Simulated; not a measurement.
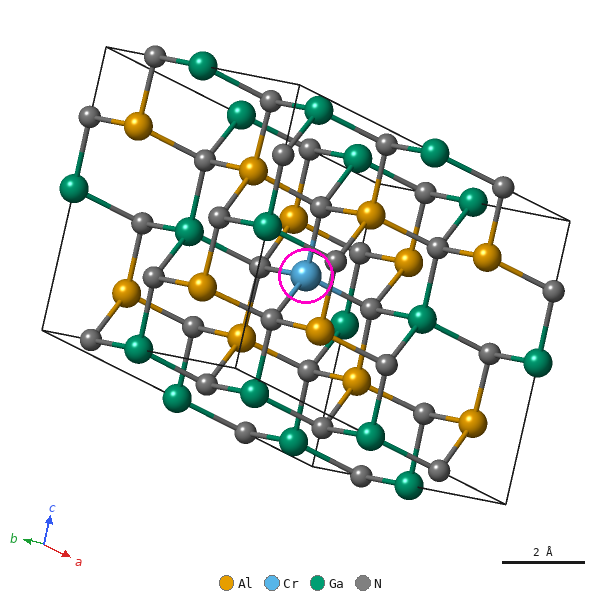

An orthographic ball-and-stick view of the structure, from a general direction. The wireframe shows the supercell. The host is AlGaN2, in a cell of 32 sites, and the cell carries a charge of +1. A ring marks the defect's site.

Question: Identify the point defect.

Answer: Chromium on a gallium site (a substitutional impurity). It is bonded to four N in a tetrahedral arrangement at about 1.9 Å.

Computational set-up: DFT PBE, scalar-relativistic, plane waves, PAW, 420 eV cutoff, k-mesh 1×1×1, Gaussian smearing of 0.01 eV, collinear spins.

Question: Is a magnetic moment found?

Answer: Yes, 2.0 μB in the cell.

The atoms were relaxed in the host's cell with DFT PBE, scalar-relativistic, plane waves, PAW.

Time and hardware: a run of the PBE relaxation behind this (32 atoms in its input) took 11 s (wall time) on 4 threads of Arm Neoverse N1, with a peak memory of 0.69 GiB. The machine was shared with other jobs. The program was a development build.
